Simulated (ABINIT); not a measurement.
# Completion of the band sum in GW: AlN (P6_3mc)

Wanted: gap and time of AlN (P6_3mc) with truncated and completed band sums.

Program: ABINIT 10.8.3. Level of theory: PBE and many-body steps on it, plane waves. Results are calculated unless marked as measured.

The database entry behind the starting cell differs from later determinations by our own check (inner coordinate u about 0.002 short), so it need not match the best structure at ambient conditions.

### Step 1. Starting point

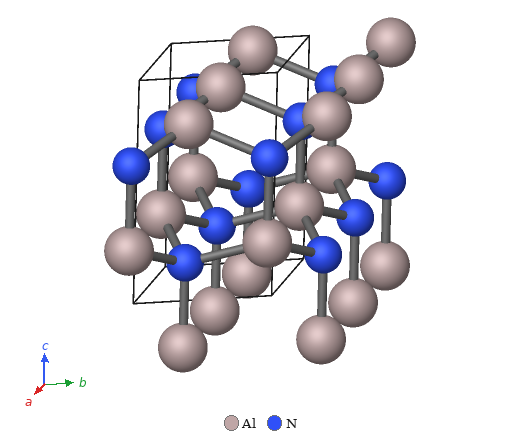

The cell as given, slightly off an axis (aluminium light grey, nitrogen blue). 3×2×1 cells are drawn. Some periodic images of atoms are drawn too.

The cell and positions come from the Crystallography Open Database and are kept as given unless a step says otherwise.

### Step 2. Empty states on the mesh, 6×6×4 mesh, 190 bands

This step: ABINIT 10.8.3; DFT, PBE, plane waves, norm-conserving pseudopotentials.

The sums over transitions need many empty states on a uniform mesh; this step solves for them.

Contents of run.abi:

```
acell 3*1.0 Angstrom
rprim 
  3.113000000011 -0.000000000003 0.000000000000
  -1.556500000003 2.695937081992 0.000000000000
  0.000000000000 0.000000000000 4.981000000000
ntypat 2
znucl 13 7
natom 4
typat 1 1 2 2
xred 
  0.333333333333 0.666666666667 0.000000000000
  0.666666666667 0.333333333333 0.500000000000
  0.333333333333 0.666666666667 0.380000000000
  0.666666666667 0.333333333333 0.880000000000
pp_dirpath "pseudos"
pseudos "Al.upf, N.upf"
ecut 36
ngkpt 6 6 4
nshiftk 1
shiftk 0 0 0
kptopt 1
chksymbreak 0
irdden 1
istwfk *1
nband 190
prtvol 0
optdriver 6
gwr_task "HDIAGO"
paral_kgb 0
occopt 1
indata_prefix "in"
outdata_prefix "out"
tmpdata_prefix "tmp"
```

On the command line:

```
$ OMP_NUM_THREADS=1 mpirun -n 8 abinit run.abi > log
```

The program printed:

```text
.Version 10.8.3 of ABINIT. v10.8.2 released Aug 2026.

 Symmetries : space group P6_3 m c (#186); Bravais hP (primitive hexag.)
[... echo of the input left out ...]
== DATASET  1 ==================================================================
-   mpi_nproc: 8, omp_nthreads: 1 (-1 if OMP is not activated)

--- !DatasetInfo
iteration_state: {dtset: 1, }
dimensions: {natom: 4, nkpt: 21, mband: 190, nsppol: 1, nspinor: 1, nspden: 1, mpw: 2934, }
cutoff_energies: {ecut:  36.0, pawecutdg:  -1.0, }
[...]
Direct band gap semiconductor
 Fundamental gap:     4.220 (eV)
   VBM:     5.314 (eV) at k: [ 0.0000E+00,  0.0000E+00,  0.0000E+00]
   CBM:     9.535 (eV) at k: [ 0.0000E+00,  0.0000E+00,  0.0000E+00]
 Direct gap:         4.220 (eV) at k: [ 0.0000E+00,  0.0000E+00,  0.0000E+00]

== END DATASET(S) ==============================================================
================================================================================

 -outvars: echo values of variables after computation  --------
           etotal      0.0000000000E+00
            nband         190
             nkpt          21
          spgroup         186
 [... the other variables as echoed above ...]

 Calculation completed.
```

Elapsed: 26 s, on 8 MPI ranks of AMD EPYC 9R45, shared host; peak memory 4.2 GiB; 3.4 min of CPU time.

Numbers from this step:

```
gap                                                           : 4.220 eV
k of the valence top                                          : 0, 0, 0
k of the conduction bottom                                    : 0, 0, 0
least direct gap                                              : 4.220 eV
k points computed                                             : 21
lowest point of the top converged band, above the valence top : 134.4323 eV
```

On this mesh the gap is 4.220 eV.

The density comes from a self-consistent run that is not shown.

### Step 3. Screening, 6×6×4 mesh, 182 bands, screening to 228.6 eV

The RPA dielectric matrix is built and inverted for each q.

This step: RPA screening on PBE, plane waves, norm-conserving pseudopotentials.

Edit run.abi of step 2 so:

```diff
@@ -22,10 +22,11 @@
 chksymbreak 0
-irdden 1
 istwfk *1
-nband 190
-prtvol 0
-optdriver 6
-gwr_task "HDIAGO"
-paral_kgb 0
 occopt 1
+irdwfk 1
+optdriver 3
+nband 182
+ecuteps 8.4
+inclvkb 2
+awtr 1
+symchi 1
 indata_prefix "in"
```

The program printed:

```text
.Version 10.8.3 of ABINIT. v10.8.2 released Aug 2026.

 Symmetries : space group P6_3 m c (#186); Bravais hP (primitive hexag.)
[... echo of the input left out ...]
== DATASET  1 ==================================================================
-   mpi_nproc: 8, omp_nthreads: 1 (-1 if OMP is not activated)

--- !DatasetInfo
iteration_state: {dtset: 1, }
dimensions: {natom: 4, nkpt: 21, mband: 182, nsppol: 1, nspinor: 1, nspden: 1, mpw: 2934, }
cutoff_energies: {ecut:  36.0, pawecutdg:  -1.0, }
electrons: {nelect:   1.60000000E+01, charge:   0.00000000E+00, occopt:   1.00000000E+00, tsmear:   1.00000000E-02, }

 SCREENING: Calculation of the susceptibility and dielectric matrices

 Based on a program developped by R.W. Godby, V. Olevano, G. Onida, and L. Reining.
 Incorporated in ABINIT by V. Olevano, G.-M. Rignanese, and M. Torrent.
.Using double precision arithmetic ; gwpc =  8

[... cell and pseudopotentials left out ...]
--------------------------------------------------------------------------------

 ==== K-mesh for the wavefunctions ====
 Number of points in the irreducible wedge :    21
[... list of points left out ...]
 Together with 12 symmetry operations and time-reversal symmetry
 yields   144 points in the full Brillouin Zone.

 ==== Q-mesh for the screening function ====
 Number of points in the irreducible wedge :    21
[... list of points left out ...]
 Together with 12 symmetry operations and time-reversal symmetry
 yields   144 points in the full Brillouin Zone.

 setmesh: FFT mesh size selected  =    24x   24x   40
          total number of points  =        23040

 vcoul_init : cutoff-mode = AUXILIARY_FUNCTION
 q-points for optical limit:   1
     1)      0.000010    0.000020    0.000030

- screening: taking advantage of time-reversal symmetry
- Maximum band index for partially occupied states nbvw = 8
- Remaining bands to be divided among processors   nbcw = 174
- Number of bands treated by each node ~21

 Number of electrons calculated from density =   16.0000; Expected =   16.0000
 average of density, n =  0.056718
 r_s =    1.6146
 omega_plasma =   22.9728 [eV]

 calculating chi0 at frequencies [eV] :
  1    0.000000E+00    0.000000E+00
  2    0.000000E+00    2.297283E+01

--------------------------------------------------------------------------------
  q-point number  1        q = ( 0.000000, 0.000000, 0.000000) [r.l.u.]
--------------------------------------------------------------------------------
[... chi0 elements left out ...]
 For q-point:  0.000010 0.000020 0.000030
  dielectric constant =   4.2128
  dielectric constant without local fields =   4.6425

  Average fulfillment of the sum rule on Im[epsilon] for q-point    1 :     89.87  [%]
[... wings left out ...]
  q-point number  2        q = ( 0.166667, 0.000000, 0.000000) [r.l.u.]
--------------------------------------------------------------------------------
[... chi0 elements left out ...]
  Average fulfillment of the sum rule on Im[epsilon] for q-point    2 :     94.40  [%]

 [... 19 further q-points ...]
```

Wall time 70 s (8 MPI ranks); peak memory 2.8 GiB; 9.3 min of CPU time.

Numbers from this step:

```
ε∞ with local fields, on this mesh, along the program's q direction : 4.213
the same without local fields                                       : 4.643
plasma frequency                                                    : 22.97 eV
plane waves in the screening matrix                                 : 313
```

Local fields lower ε∞ by 9 %.

### Step 4. 182 bands

The self-energy is evaluated for the states that the input lists, and the levels follow from it, in one-shot runs by the linearised quasiparticle equation.

This step: G0W0 on PBE, plane waves, norm-conserving pseudopotentials.

Edit run.abi of step 3 so:

```diff
@@ -25,8 +25,15 @@
 irdwfk 1
-optdriver 3
+optdriver 4
 nband 182
+gwcalctyp 0
+ecutsigx 36
+symsigma 1
+nkptgw 1
+kptgw 
+  0.0000000000 0.0000000000 0.0000000000
+bdgw 
+  6 10
 ecuteps 8.4
-inclvkb 2
-awtr 1
-symchi 1
+irdscr 1
+ppmodel 1
 indata_prefix "in"
```

The program printed:

```text
.Version 10.8.3 of ABINIT. v10.8.2 released Aug 2026.

 Symmetries : space group P6_3 m c (#186); Bravais hP (primitive hexag.)
[... echo of the input left out ...]
== DATASET  1 ==================================================================
-   mpi_nproc: 8, omp_nthreads: 1 (-1 if OMP is not activated)

--- !DatasetInfo
iteration_state: {dtset: 1, }
dimensions: {natom: 4, nkpt: 21, mband: 182, nsppol: 1, nspinor: 1, nspden: 1, mpw: 2934, }
cutoff_energies: {ecut:  36.0, pawecutdg:  -1.0, }
electrons: {nelect:   1.60000000E+01, charge:   0.00000000E+00, occopt:   1.00000000E+00, tsmear:   1.00000000E-02, }

 SIGMA: Calculation of the GW corrections

 Based on a program developped by R.W. Godby, V. Olevano, G. Onida, and L. Reining.
 Incorporated in ABINIT by V. Olevano, G.-M. Rignanese, and M. Torrent.
.Using double precision arithmetic ; gwpc =  8

[... cell and pseudopotentials left out ...]
--------------------------------------------------------------------------------

 ==== K-mesh for the wavefunctions ====
 Number of points in the irreducible wedge :    21
[... list of points left out ...]
 Together with 12 symmetry operations and time-reversal symmetry
 yields   144 points in the full Brillouin Zone.

 ==== Q-mesh for screening function ====
 Number of points in the irreducible wedge :    21
[... list of points left out ...]
 Together with 12 symmetry operations and time-reversal symmetry
 yields   144 points in the full Brillouin Zone.

 vcoul_init : cutoff-mode = AUXILIARY_FUNCTION
 q-points for optical limit:   1
     1)      0.000010    0.000020    0.000030
 setmesh: FFT mesh size selected  =    27x   27x   54
          total number of points  =        39366

 Number of electrons calculated from density =   16.0000; Expected =   16.0000
 average of density, n =  0.056718
 r_s =    1.6146
 omega_plasma =   22.9728 [eV]

 === KS Band Gaps ===
  >>>> For spin  1
   Minimum direct gap =   4.2205 [eV], located at k-point      :   0.0000  0.0000  0.0000
   Fundamental gap    =   4.2205 [eV], Top of valence bands at :   0.0000  0.0000  0.0000
                                       Bottom of conduction at :   0.0000  0.0000  0.0000
 SIGMA fundamental parameters:
 PLASMON POLE MODEL  1
 number of plane-waves for SigmaX                 2863
 number of plane-waves for SigmaC and W            313
 number of plane-waves for wavefunctions          2863
 number of bands                                   182
 number of independent spin polarizations            1
 number of spinorial components                      1
 number of k-points in IBZ                          21
 number of q-points in IBZ                          21
 number of symmetry operations                      12
 number of k-points in BZ                          144
 number of q-points in BZ                          144
 number of frequencies for dSigma/dE                 9
 frequency step for dSigma/dE [eV]                0.25
 number of omega for Sigma on real axis              0
 max omega for Sigma on real axis  [eV]           0.00
 zcut for avoiding poles [eV]                     0.10

 EPSILON^-1 parameters (SCR file):
 dimension of the eps^-1 matrix on file            313
 dimension of the eps^-1 matrix used               313
 number of plane-waves for wavefunctions          2863
 number of bands                                   182
 number of q-points in IBZ                          21
 number of frequencies                               2
 number of real frequencies                          1
 number of imag frequencies                          1

 matrix elements of self-energy operator (all in [eV])

 Perturbative Calculation

--- !SelfEnergy_ee
iteration_state: {dtset: 1, }
kpoint     : [   0.000,    0.000,    0.000, ]
spin       : 1
KS_gap     :    4.220
QP_gap     :    5.615
Delta_QP_KS:    1.394
data: !SigmaeeData |
     Band     E0 <VxcDFT>   SigX SigC(E0)      Z dSigC/dE  Sig(E)    E-E0       E
        6   5.135 -16.968 -20.992   2.958   0.787  -0.271 -17.807  -0.839   4.296
        7   5.135 -16.968 -20.992   2.958   0.787  -0.271 -17.807  -0.839   4.296
        8   5.314 -17.078 -21.024   2.916   0.787  -0.271 -17.889  -0.811   4.504
        9   9.535 -12.527  -8.048  -3.764   0.817  -0.224 -11.944   0.584  10.118
       10  11.990 -10.836  -5.799  -4.284   0.827  -0.210 -10.214   0.622  12.612

== END DATASET(S) ==============================================================
================================================================================

 -outvars: echo values of variables after computation  --------
           etotal      0.0000000000E+00
            nband         182
             nkpt          21
          spgroup         186
 [... the other variables as echoed above ...]

 Calculation completed.
```

It took 8.8 s on 8 MPI ranks; peak memory 2.7 GiB; 69 s of CPU time.

This step gave:

| Item | Value |
| --- | --- |
| G0W0 gap on the points computed | 5.614 eV |
| starting gap on the mesh | 4.220 eV |
| k of the valence top | 0, 0, 0 |
| k of the conduction bottom | 0, 0, 0 |
| Z at the valence top | 0.787 |
| Z at the conduction bottom | 0.817 |
| least direct G0W0 gap on the computed points | 5.614 eV |

The gap on the mesh goes from 4.22 eV to 5.61 eV, a correction of +1.39 eV.

### Step 5. Screening, 6×6×4 mesh, 23 bands, screening to 228.6 eV

This step: RPA screening on PBE, plane waves, norm-conserving pseudopotentials.

Edit run.abi of step 4 so:

```diff
@@ -25,15 +25,8 @@
 irdwfk 1
-optdriver 4
-nband 182
-gwcalctyp 0
-ecutsigx 36
-symsigma 1
-nkptgw 1
-kptgw 
-  0.0000000000 0.0000000000 0.0000000000
-bdgw 
-  6 10
+optdriver 3
+nband 23
 ecuteps 8.4
-irdscr 1
-ppmodel 1
+inclvkb 2
+awtr 1
+symchi 1
 indata_prefix "in"
```

The program printed:

```text
.Version 10.8.3 of ABINIT. v10.8.2 released Aug 2026.

 Symmetries : space group P6_3 m c (#186); Bravais hP (primitive hexag.)
[... echo of the input left out ...]
== DATASET  1 ==================================================================
-   mpi_nproc: 8, omp_nthreads: 1 (-1 if OMP is not activated)

--- !DatasetInfo
iteration_state: {dtset: 1, }
dimensions: {natom: 4, nkpt: 21, mband: 23, nsppol: 1, nspinor: 1, nspden: 1, mpw: 2934, }
cutoff_energies: {ecut:  36.0, pawecutdg:  -1.0, }
electrons: {nelect:   1.60000000E+01, charge:   0.00000000E+00, occopt:   1.00000000E+00, tsmear:   1.00000000E-02, }

 SCREENING: Calculation of the susceptibility and dielectric matrices

 Based on a program developped by R.W. Godby, V. Olevano, G. Onida, and L. Reining.
 Incorporated in ABINIT by V. Olevano, G.-M. Rignanese, and M. Torrent.
.Using double precision arithmetic ; gwpc =  8

[... cell and pseudopotentials left out ...]
--------------------------------------------------------------------------------

 ==== K-mesh for the wavefunctions ====
 Number of points in the irreducible wedge :    21
[... list of points left out ...]
 Together with 12 symmetry operations and time-reversal symmetry
 yields   144 points in the full Brillouin Zone.

 ==== Q-mesh for the screening function ====
 Number of points in the irreducible wedge :    21
[... list of points left out ...]
 Together with 12 symmetry operations and time-reversal symmetry
 yields   144 points in the full Brillouin Zone.

 setmesh: FFT mesh size selected  =    24x   24x   40
          total number of points  =        23040

 vcoul_init : cutoff-mode = AUXILIARY_FUNCTION
 q-points for optical limit:   1
     1)      0.000010    0.000020    0.000030

- screening: taking advantage of time-reversal symmetry
- Maximum band index for partially occupied states nbvw = 8
- Remaining bands to be divided among processors   nbcw = 15
- Number of bands treated by each node ~1

 Number of electrons calculated from density =   16.0000; Expected =   16.0000
 average of density, n =  0.056718
 r_s =    1.6146
 omega_plasma =   22.9728 [eV]

 calculating chi0 at frequencies [eV] :
  1    0.000000E+00    0.000000E+00
  2    0.000000E+00    2.297283E+01

--------------------------------------------------------------------------------
  q-point number  1        q = ( 0.000000, 0.000000, 0.000000) [r.l.u.]
--------------------------------------------------------------------------------
[... chi0 elements left out ...]
 For q-point:  0.000010 0.000020 0.000030
  dielectric constant =   4.1887
  dielectric constant without local fields =   4.5676

  Average fulfillment of the sum rule on Im[epsilon] for q-point    1 :     32.76  [%]
[... wings left out ...]
  q-point number  2        q = ( 0.166667, 0.000000, 0.000000) [r.l.u.]
--------------------------------------------------------------------------------
[... chi0 elements left out ...]
  Average fulfillment of the sum rule on Im[epsilon] for q-point    2 :     59.63  [%]

 [... 19 further q-points ...]
```

The job ended after 7.9 s (8 MPI ranks; peak memory 1.4 GiB; 62 s of CPU time).

Numbers from this step:

```
ε∞ with local fields, on this mesh, along the program's q direction : 4.189
the same without local fields                                       : 4.568
plasma frequency                                                    : 22.97 eV
plane waves in the screening matrix                                 : 313
```

(Continued in part 2 of 2.)

[Paths, hosts, dates, memory and timing lines, banners, echoed tables and standing remarks are left out of the program output.]

[Logs are printed without paths, hosts, clocks, repeated set-up lines and the standing remarks that a program may print on its own settings, such as how far it seeks lower states.]

[Runs of the session that timed out or met a known fault of the program may be left out.]

[Hosts, paths, dates, database ids (printed as entryN), source tags and the programs' standing remarks are cut or masked in the printed files.]

[G0W0 gaps are taken among the corrected bands and points alone; a level outside them can change the order at an edge.]

[Where the unnamed code stands beside ABINIT at settings called matched, ABINIT's density can come from a denser mesh and the files from another edition; pairs whose starting gaps differed by over 0.03 eV were left out, so agreement reads better than it is.]
